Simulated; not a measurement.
# ε₂ of BN: PBE, PBEsol and r²SCAN compared

BN, hexagonal, space group P6₃/mmc (No. 194), with a = 2.498 Å and c = 6.636 Å. The same cell was run with PBE, PBEsol and r²SCAN on 15 × 15 × 5 k-points with the bands interpolated in between, for independent particles. The plot shows ε₂ for a field along the optic axis.

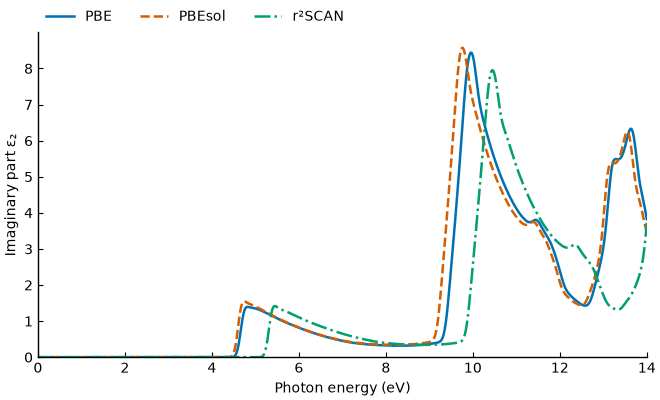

| functional | smallest vertical gap (eV) | ε∞, field along the optic axis | one peak of ε₂ (eV) |
| --- | --- | --- | --- |
| PBE | 4.66 | 3.02 | 10.0 |
| PBEsol | 4.60 | 3.09 | 9.8 |
| r²SCAN | 5.28 | 2.90 | 10.4 |

r²SCAN opens the widest vertical gap, 5.28 eV, 0.68 eV more than PBEsol, and has the lowest ε∞. Excitons are missing, so measured absorption is stronger near its onset. Local fields are left out. With PBE the smallest gap of all, 4.25 eV, is indirect; the weak absorption that sets in there needs phonons and is missing here. All of these functionals as a rule give too small a gap.

Values given without a source come from calculations.

Run times and hardware (SCF, optical response and bands, BN, 4 atoms, k-mesh 10×10×4, dense mesh 15×15×5), all on 4 threads of Intel Xeon at 2.50GHz (Skylake/Cascade Lake), shared host:

| level | cutoff | wall time |
| --- | --- | --- |
| PBEsol | 420 eV | 17 s |
| r2SCAN | 500 eV | 37 s |
| PBE | 420 eV | 20 s |
